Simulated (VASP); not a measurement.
# W (Tungsten): structure and properties in VASP

Aim: relax W (Tungsten) with LDA, compute its properties on that cell and hold them against experiment. The steps: full relaxation (LDA), second relaxation, density, ELF and potential (LDA), band structure (LDA), density of states (LDA), volume scan with LDA, fit for LDA, elastic constants (LDA), core-level energies (LDA) and bands along the symmetry lines (LDA + SOC). The start is a cell from a database of measured crystal structures.

Program: VASP 6.6.1. Level of theory: LDA; plane waves and PAW (W), in the first sound run; inputs show where later runs differ. Results are calculated unless marked as measured.

The experiments to compare with:

“Alloying Effects on the Microstructure and Properties of Laser Additively Manufactured Tungsten Materials” (2023, arxiv:2311.02034) reports for W, body-centred cubic, by synchrotron XRD, Rietveld refinement (as-printed pure W, laser powder bed fusion): lattice constant a (a of BCC W) 3.16047 ± 6e-05 Å [as-printed laser additively manufactured sample, below full density, with slight …].

Report form: the programs' logs are mostly left out.

**1. The structure**

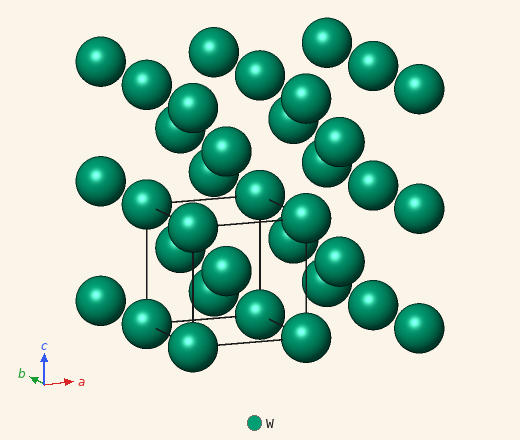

The starting structure, seen slightly off an axis (tungsten teal). 2×2×2 cells are drawn. This picture shows the conventional cell, with its axes. Some periodic images of atoms are drawn too.

**2. Full relaxation (LDA)**

Properties are meant for the cell that this level of theory prefers, so cell and atoms are relaxed first (ISIF = 3) until forces and stress are small; EDIFFG sets the threshold. LDA, the lowest rung, knows the local density alone.

The input, INCAR:

```
SYSTEM = W
PREC = Accurate
ENCUT = 400
EDIFF = 1E-06
NELM = 100
ISMEAR = 1
SIGMA = 0.2
LREAL = .FALSE.
ALGO = Normal
GGA = CA
NBANDS = 9
LORBIT = 11
LWAVE = .FALSE.
LCHARG = .FALSE.
KPAR = 2
IBRION = 2
NSW = 60
ISIF = 3
EDIFFG = -0.01
```

The input, POSCAR:

```
W
1.0
   -1.5823450000      1.5823450000      1.5823450000
    1.5823450000     -1.5823450000      1.5823450000
    1.5823450000      1.5823450000     -1.5823450000
W
1
Direct
    0.0000000000      0.0000000000      0.0000000000
```

The input, KPOINTS:

```
Automatic mesh
0
Gamma
10 10 10
0 0 0
```

PAW data sets: W (LDA family, release 64).

Run with:

```
> mpirun -np 2 vasp_std
```

Run time: 4.2 s. Hardware: 2 MPI ranks of Intel Xeon 6975P-C (Granite Rapids), shared host; peak memory 0.23 GiB.

The k-mesh is coarse for a metal. The data set W keeps the semicore shell frozen, which is cheaper and a little less accurate. The run keeps the 48 symmetry operations of its start, so it cannot find a distortion of lower symmetry.

Step by step:

```csv
step,energy less that of the first step (eV),largest force (eV/Å),pressure (GPa),volume (Å³)
1,0.0000,0.0000,-10.61,15.85
2,0.2599,0.0000,54.68,13.56
3,-0.0172,0.0000,-0.78,15.38
4,-0.0173,0.0000,-0.12,15.35
5,-0.0173,0.0000,0.10,15.34
```

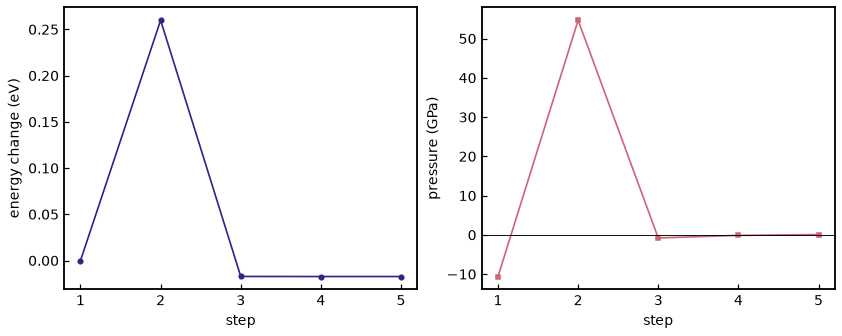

Energy and pressure along the relaxation.

```csv
"conventional cell, symmetrised",before,after,change
a (Å),3.165,3.130,-1.1 %
b (Å),3.165,3.130,-1.1 %
c (Å),3.165,3.130,-1.1 %
volume (Å³/atom),15.85,15.34,-3.2 %
```

Final coordinates:

```cif
data_structure
_symmetry_space_group_name_H-M 'P 1'
_symmetry_Int_Tables_number 1
_cell_length_a 2.7109
_cell_length_b 2.7109
_cell_length_c 2.7109
_cell_angle_alpha 109.471
_cell_angle_beta 109.471
_cell_angle_gamma 109.471
_cell_volume 15.34
loop_
_atom_site_label
_atom_site_type_symbol
_atom_site_fract_x
_atom_site_fract_y
_atom_site_fract_z
_atom_site_occupancy
W1 W 0.00000 0.00000 0.00000 1
```

This step gave:

* electrons: 6
* bands: 9
* irreducible k-points: 47
* symmetry operations: 48
* free energy (TOTEN): -14.20 eV
* energy at zero smearing: -14.20 eV
* Fermi energy: 8.298 eV
* pressure: 0.09580 GPa
* metallic: yes
* SCF cycles over all ionic steps: 31

It ends with forces that vanish by symmetry and a pressure of 0.10 GPa. The volume lies -3.2 % from that of the database's start, which holds the thermal and zero-point expansion of its experiment. LDA is known to overbind.

**3. Second relaxation**

A relaxation keeps the plane waves of the cell it began with, so it is repeated from the new cell, on a basis made for it.

INCAR is that of step 2.

The input, POSCAR:

```
W
1.0
   -1.5651371244      1.5651371244      1.5651371244
    1.5651371244     -1.5651371244      1.5651371244
    1.5651371244      1.5651371244     -1.5651371244
W
1
Direct
    0.0000000000      0.0000000000      0.0000000000
```

KPOINTS is that of step 2.

Run with:

```
> mpirun -np 2 vasp_std
```

Elapsed: 1.6 s, on 2 MPI ranks; peak memory 0.21 GiB.

Little changed from the start: no atom moved by 0.005 Å and no cell edge by 0.1 %.

Numbers from this step:

```
pressure                        : 0.07624 GPa
SCF cycles over all ionic steps : 11
```

It ends with forces that vanish by symmetry and a pressure of 0.08 GPa. The volume moved by under 0.01 %: the run met its threshold at the first step.

**4. Density, ELF and potential (LDA)**

A single point on the relaxed cell gives a clean self-consistent state, with density, ELF and potential written out.

INCAR, as its differences from that of step 3:

```diff
@@ -13,7 +13,5 @@
 LWAVE = .FALSE.
-LCHARG = .FALSE.
-KPAR = 2
-IBRION = 2
-NSW = 60
-ISIF = 3
-EDIFFG = -0.01
+LCHARG = .TRUE.
+ISIF = 2
+LELF = .TRUE.
+LVHAR = .TRUE.
```

POSCAR is that of step 3.

KPOINTS is that of step 3.

Run with:

```
> mpirun -np 2 vasp_std
```

Wall time 1.8 s (2 MPI ranks); peak memory 0.19 GiB; 2.4 s of CPU time.

This step gave:

```yaml
scf_cycles: 11
bands: 10
pressure: 0.07669 GPa
```

Valence electrons inside each PAW sphere by angular momentum. Sphere charges, by row:

```csv
atom,s (e),p (e),d (e),tot (e)
W1,0.693,0.75,4.232,5.675
```

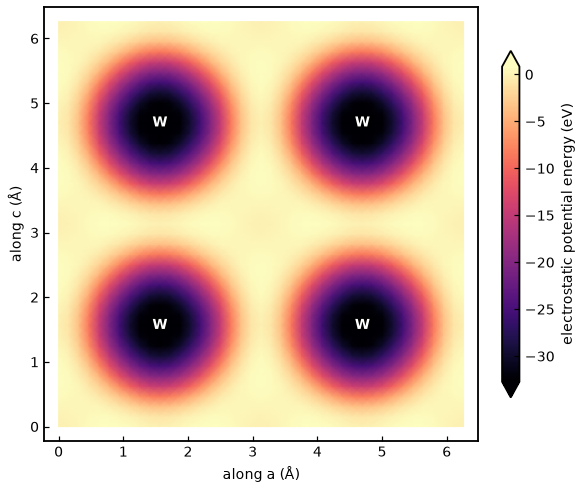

Electrostatic potential energy in the ac plane of the conventional cell at fractional y = 0.000, with atoms of W within 0.2 Å of it. With pseudopotentials it is smooth inside the atoms' cores, unlike the true potential. The map starts off the cell's origin, so that atoms lie inside it.

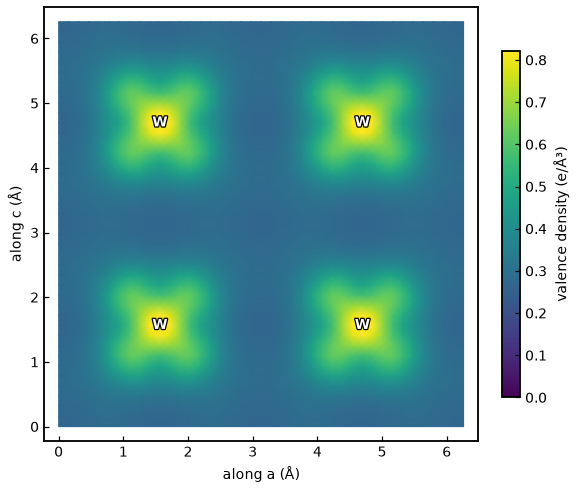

Valence density in the ac plane of the conventional cell at fractional y = 0.000, with atoms of W within 0.2 Å of it. It is the smooth field of the valence electrons, not physical close to the nuclei. The map starts off the cell's origin, so that atoms lie inside it.

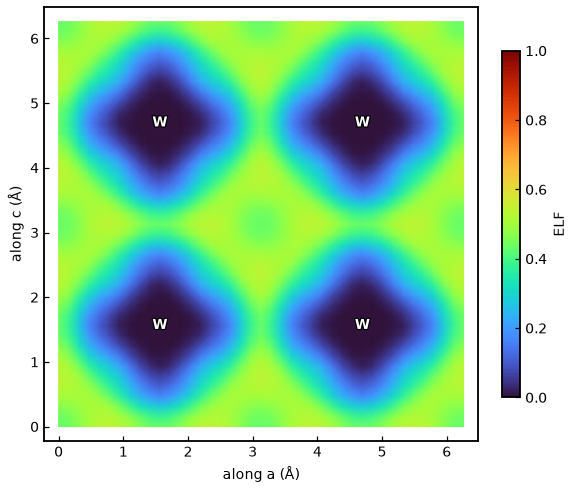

ELF in the ac plane of the conventional cell at fractional y = 0.000, with atoms of W within 0.2 Å of it. It is the smooth field of the valence electrons, not physical close to the nuclei. The map starts off the cell's origin, so that atoms lie inside it.

In this run the pressure is 0.08 GPa, small enough to go on.

**5. Band structure (LDA)**

Levels along the symmetry lines show where the bands peak and cross; KPOINTS_OPT computes them in the converged potential.

The input, INCAR:

```
SYSTEM = W
PREC = Accurate
ENCUT = 400
EDIFF = 1E-06
NELM = 100
ISMEAR = 1
SIGMA = 0.2
LREAL = .FALSE.
ALGO = Normal
GGA = CA
NBANDS = 14
LORBIT = 11
LWAVE = .FALSE.
LCHARG = .FALSE.
KPAR = 2
```

POSCAR is that of step 4.

KPOINTS is that of step 4.

The input, KPOINTS_OPT:

```
Line mode
16
Line-mode
Reciprocal
  0.00000000   0.00000000   0.00000000 GAMMA
  0.50000000  -0.50000000   0.50000000 H

  0.50000000  -0.50000000   0.50000000 H
  0.00000000   0.00000000   0.50000000 N

  0.00000000   0.00000000   0.50000000 N
  0.00000000   0.00000000   0.00000000 GAMMA

  0.00000000   0.00000000   0.00000000 GAMMA
  0.25000000   0.25000000   0.25000000 P

  0.25000000   0.25000000   0.25000000 P
  0.50000000  -0.50000000   0.50000000 H

  0.25000000   0.25000000   0.25000000 P
  0.00000000   0.00000000   0.50000000 N
```

Run with:

```
> mpirun -np 2 vasp_std
```

It took 3.4 s on 2 MPI ranks; peak memory 0.21 GiB; 5.8 s of CPU time.

Spin-orbit coupling is off here; with elements this heavy it splits and shifts levels by tenths of an eV or more.

This step gave:

| Property | Result |
| --- | --- |
| bands | 14 |
| pressure | 0.07707 GPa |

The electronic bands at the labelled points (eV, zero at the Fermi level; # counts the bands kept):

```csv
point,#1,#2,#3,#4,#5,#6
Γ,-9.83,-1.46,-1.46,-1.46,2.13,2.13
H,-6.22,-6.22,5.22,5.22,5.22,8.63
N,-6.58,-3.88,0.85,2.05,3.05,6.27
Γ,-9.83,-1.46,-1.46,-1.46,2.13,2.13
P,-3.15,-3.15,-3.15,3.22,3.22,6.94
H,-6.22,-6.22,5.22,5.22,5.22,8.63
jump to P,-3.15,-3.15,-3.15,3.22,3.22,6.94
N,-6.58,-3.88,0.85,2.05,3.05,6.27
```

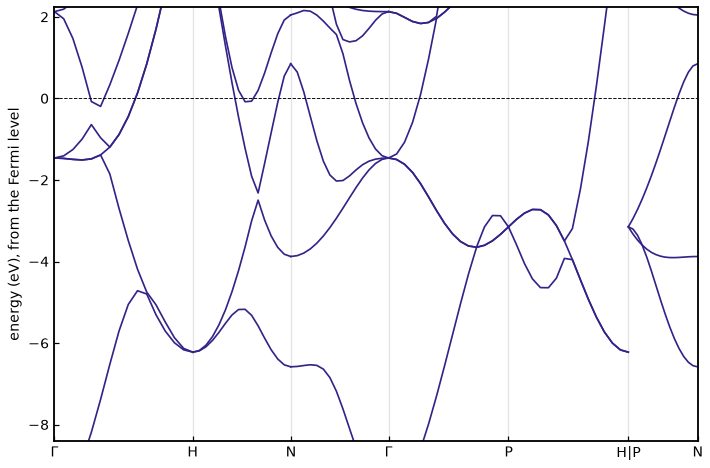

Electronic bands along the path.

There is no gap at this level.

**6. Density of states (LDA)**

Here the states are counted by energy and projected on the atoms. The mesh is finer than in the run before.

INCAR, as its differences from that of step 5:

```diff
@@ -5,3 +5,3 @@
 NELM = 100
-ISMEAR = 1
+ISMEAR = -5
 SIGMA = 0.2
@@ -15 +15,2 @@
 KPAR = 2
+NEDOS = 2001
```

POSCAR is that of step 5.

The input, KPOINTS:

```
Automatic mesh
0
Gamma
15 15 15
0 0 0
```

Run with:

```
> mpirun -np 2 vasp_std
```

The job ended after 5.2 s (2 MPI ranks; peak memory 0.25 GiB).

With tetrahedra the forces and stress of a metal are not exact derivatives of the energy.

Numbers from this step:

```yaml
scf_cycles: 12
irreducible_k_points: 120
free_energy_toten: -14.21 eV
fermi_energy: 8.232 eV
pressure: -0.1071 GPa
dos_at_the_fermi_level: 0.3838 states/eV/cell
```

The density of states has structure finer than the step of the table below, so its rows give means over 1 eV, whole bins alone (the curve runs from -12.0 to 7.98 eV). Peaks (eV: height): total -5.0: 1.18, -3.5: 2.94, -2.1: 2.02, 3.2: 3.40; W d -4.8: 0.835, -3.5: 2.53, -2.1: 1.51, 3.2: 3.18; W p -4.8: 0.108, -3.5: 0.332, -2.0: 0.343, 3.2: 0.0873; W s -6.3: 0.289, -2.0: 0.0558, 3.1: 0.0671.

States under -12.0 eV and over 8.0 eV are left out. Density of states against energy, zero at the Fermi level; means over each step; values in states/eV/cell:

```csv
energy (eV),total,W d,W p,W s
-11,0,0,0,0
-10,0.00230,0,3.6e-5,0.00203
-9,0.0464,4.3e-4,0.00249,0.0388
-8,0.0921,0.00423,0.00953,0.0694
-7,0.176,0.0279,0.0232,0.109
-6,0.682,0.366,0.0555,0.223
-5,0.997,0.688,0.0875,0.158
-4,0.704,0.590,0.0674,0.0202
-3,1.29,1.10,0.125,0.0157
-2,1.40,1.05,0.236,0.0374
-1,0.435,0.280,0.107,0.0139
0,0.464,0.357,0.0655,0.00970
1,0.842,0.726,0.0438,0.0175
2,1.08,0.973,0.0379,0.0157
3,1.57,1.44,0.0500,0.0317
4,0.647,0.518,0.0688,0.0340
5,0.431,0.337,0.0562,0.0182
6,0.290,0.212,0.0517,0.0136
7,0.291,0.183,0.0744,0.0178
```

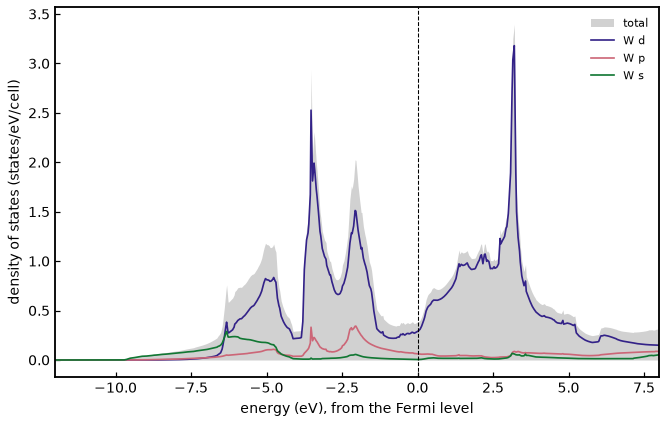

Density of states, plotted against energy.

The finer mesh and the other smearing move the Fermi level by -0.07 eV from the 10×10×10 run, one measure of the sampling error in the zero of the bands above. Of the states within 0.3 eV of the Fermi level, the largest shares in the PAW spheres are W d 76 % and W p 15 %. The rest lies in smaller channels or between the spheres.

**7. Volume scan with LDA, volume scale 0.94**

An equation of state needs energies on both sides of the minimum, all on one mesh and cutoff.

The input, INCAR:

```
SYSTEM = W
PREC = Accurate
ENCUT = 400
EDIFF = 1E-06
NELM = 100
ISMEAR = 1
SIGMA = 0.2
LREAL = .FALSE.
ALGO = Normal
GGA = CA
NBANDS = 9
LORBIT = 11
LWAVE = .FALSE.
LCHARG = .FALSE.
KPAR = 2
ISIF = 2
```

The input, POSCAR:

```
W
1.0
   -1.5331865853      1.5331865853      1.5331865853
    1.5331865853     -1.5331865853      1.5331865853
    1.5331865853      1.5331865853     -1.5331865853
W
1
Direct
    0.0000000000      0.0000000000      0.0000000000
```

The input, KPOINTS:

```
Automatic mesh
0
Gamma
10 10 10
0 0 0
```

Run with:

```
> mpirun -np 2 vasp_std
```

Wall time 1.8 s (2 MPI ranks); peak memory 0.21 GiB; 2.4 s of CPU time.

The scan keeps the cell's shape and the fractional positions fixed.

Numbers from this step:

- SCF cycles: 11
- bands: 9
- irreducible k-points: 47
- free energy (TOTEN): -14.13 eV
- energy at zero smearing: -14.13 eV
- Fermi energy: 9.017 eV
- pressure: 24.79 GPa

The pressure here is 24.79 GPa.

**8. Volume scan with LDA, volume scale 0.96**

INCAR is that of step 7.

The input, POSCAR:

```
W
1.0
   -1.5439840297      1.5439840297      1.5439840297
    1.5439840297     -1.5439840297      1.5439840297
    1.5439840297      1.5439840297     -1.5439840297
W
1
Direct
    0.0000000000      0.0000000000      0.0000000000
```

KPOINTS is that of step 7.

Run with:

```
> mpirun -np 2 vasp_std
```

The job ended after 2.2 s (2 MPI ranks; peak memory 0.2 GiB; 3.3 s of CPU time).

Numbers from this step:

- free energy (TOTEN): -14.17 eV
- energy at zero smearing: -14.17 eV
- Fermi energy: 8.768 eV
- pressure: 15.70 GPa

The pressure falls from 24.79 to 15.70 GPa.

The run ends at a pressure of 15.70 GPa.

**9. Volume scan with LDA, volume scale 0.98**

INCAR is that of step 8.

The input, POSCAR:

```
W
1.0
   -1.5546325319      1.5546325319      1.5546325319
    1.5546325319     -1.5546325319      1.5546325319
    1.5546325319      1.5546325319     -1.5546325319
W
1
Direct
    0.0000000000      0.0000000000      0.0000000000
```

KPOINTS is that of step 8.

Run with:

```
> mpirun -np 2 vasp_std
```

The job ended after 1.8 s (2 MPI ranks; peak memory 0.2 GiB; 2.3 s of CPU time).

The pressure falls from 15.70 to 7.47 GPa.

The run ends at a pressure of 7.47 GPa.

**10. Volume scan with LDA, volume scale 1**

INCAR is that of step 9.

The input, POSCAR:

```
W
1.0
   -1.5651371244      1.5651371244      1.5651371244
    1.5651371244     -1.5651371244      1.5651371244
    1.5651371244      1.5651371244     -1.5651371244
W
1
Direct
    0.0000000000      0.0000000000      0.0000000000
```

KPOINTS is that of step 9.

Run with:

```
> mpirun -np 2 vasp_std
```

The job ended after 1.6 s (2 MPI ranks; peak memory 0.2 GiB; 2.1 s of CPU time).

The pressure falls from 7.47 to 0.08 GPa.

The run ends at a pressure of 0.08 GPa.

**11. Volume scan with LDA, volume scale 1.02**

INCAR is that of step 10.

The input, POSCAR:

```
W
1.0
   -1.5755025730      1.5755025730      1.5755025730
    1.5755025730     -1.5755025730      1.5755025730
    1.5755025730      1.5755025730     -1.5755025730
W
1
Direct
    0.0000000000      0.0000000000      0.0000000000
```

KPOINTS is that of step 10.

Run with:

```
> mpirun -np 2 vasp_std
```

Run time: 1.6 s. Hardware: 2 MPI ranks; peak memory 0.2 GiB.

The pressure falls from 0.08 to -6.56 GPa, so it vanishes between these two volumes.

**12. Volume scan with LDA, volume scale 1.04**

INCAR is that of step 11.

The input, POSCAR:

```
W
1.0
   -1.5857333959      1.5857333959      1.5857333959
    1.5857333959     -1.5857333959      1.5857333959
    1.5857333959      1.5857333959     -1.5857333959
W
1
Direct
    0.0000000000      0.0000000000      0.0000000000
```

KPOINTS is that of step 11.

Run with:

```
> mpirun -np 2 vasp_std
```

Run time: 1.6 s. Hardware: 2 MPI ranks; peak memory 0.21 GiB.

The pressure falls from -6.56 to -12.52 GPa.

The run ends at a pressure of -12.52 GPa.

**13. Volume scan with LDA, volume scale 1.06**

A prediction first. A parabola through the 6 pressures of evenly scaled cells so far, P = 0.07 -351.2 t +780 t² GPa with t = ln(V/V₁) and V₁ the volume at scale 1, gives -17.74 GPa at t = +0.0583.

INCAR is that of step 12.

The input, POSCAR:

```
W
1.0
   -1.5958338809      1.5958338809      1.5958338809
    1.5958338809     -1.5958338809      1.5958338809
    1.5958338809      1.5958338809     -1.5958338809
W
1
Direct
    0.0000000000      0.0000000000      0.0000000000
```

KPOINTS is that of step 12.

Run with:

```
> mpirun -np 2 vasp_std
```

It took 2 s on 2 MPI ranks; peak memory 0.2 GiB; 2.8 s of CPU time.

The pressure falls from -12.52 to -17.88 GPa. The parabola predicted -17.74 GPa, +0.13 GPa off.

**14. The series together**

Times are for 2 MPI ranks of Intel Xeon 6975P-C (Granite Rapids), shared host. Results by setting:

```csv
no.,volume scale,energy above the lowest point (meV/atom),pressure (GPa),time,memory (GiB)
1,0.94,67.7,24.79,1.8 s,0.21
2,0.96,29,15.70,2.2 s,0.2
3,0.98,7.04,7.467,1.8 s,0.2
4,1,0,0.07624,1.6 s,0.2
5,1.02,6.29,-6.559,1.6 s,0.2
6,1.04,24.6,-12.52,1.6 s,0.21
7,1.06,53.71,-17.88,2 s,0.2
```

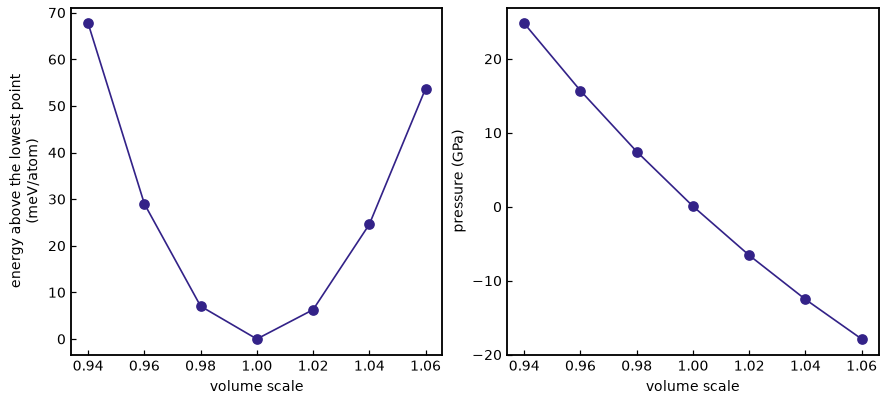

The series as plots.

**15. Fit for LDA**

This step: Birch-Murnaghan fit, LDA; plane waves and PAW (VASP 6.6.1).

No new run; the numbers come from the runs before.

This step gave:

- pressure derivative of the bulk modulus: 4.468
- r.m.s. error of the fit: 1.80e-5 eV/atom
- minimum inside the sampled range: yes
- bulk modulus: 348.9 GPa
- equilibrium volume of the fit: 15.34 Å³/atom

Table of energy above the fitted minimum by volume:

```csv
volume (Å³/atom),energy above the fitted minimum (eV/atom)
14.416,0.0677
14.723,0.0290
15.030,0.00707
15.336,2.8e-5
15.643,0.00632
15.950,0.0246
16.256,0.0537
```

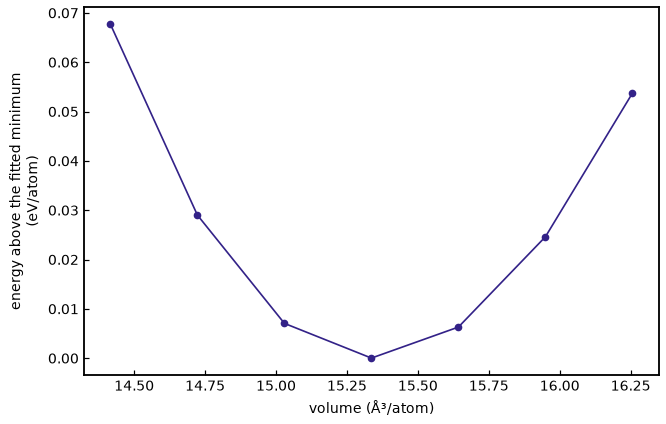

Energy above the fitted minimum against volume.

The fitted volume lies +0.02 % from the relaxed one.

[end of part 1 of 2]

[Lines on the potential files, build, host, timing and source positions are cut from VASP's logs without a mark.]

[Logs are printed without paths, hosts, clocks, repeated set-up lines and the standing remarks that a program may print on its own settings, such as how far it seeks lower states.]

[Hosts, paths, dates, database ids (printed as entryN), source tags and the programs' standing remarks are cut or masked in the printed files.]

[A measured line is paired with the nearest computed mode of its activity, which favours agreement.]

[In band tables of VASP the shares of atoms and orbitals are scaled to a sum of 1 inside the atoms' spheres.]
